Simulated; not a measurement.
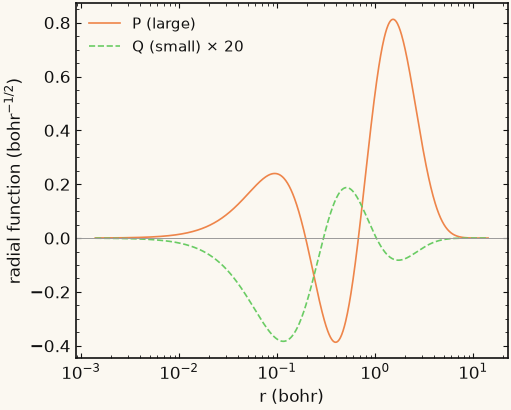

The krypton ion Kr⁺ in the configuration [Ar] 3d10 4s2 4p5 (4p1/2: 2, 4p3/2: 3). Theory: Dirac Kohn-Sham, LDA (Slater exchange, VWN5 correlation), spin-unpolarised, spherical densities, finite nucleus (computed with the in-house radial solver).

The plot shows the large and small radial components of one occupied spinor.

Which spinor (n, l, j) is it?

It is 4p3/2. The spinor has κ = −2: the large component has l = 1 and 2 radial nodes (r = 0.195 and 0.675 bohr), the small one has l = 2. The small component carries 0.0098 % of the norm; ⟨r⟩ = 1.84 bohr and the eigenvalue is −19.4 eV. The nodes of P give n − l − 1 and its extent picks the shell; Q has as many nodes as P for κ < 0 and one more for κ > 0.

Run time: the run behind this took 0.14 s of wall time on one thread (processor not recorded).
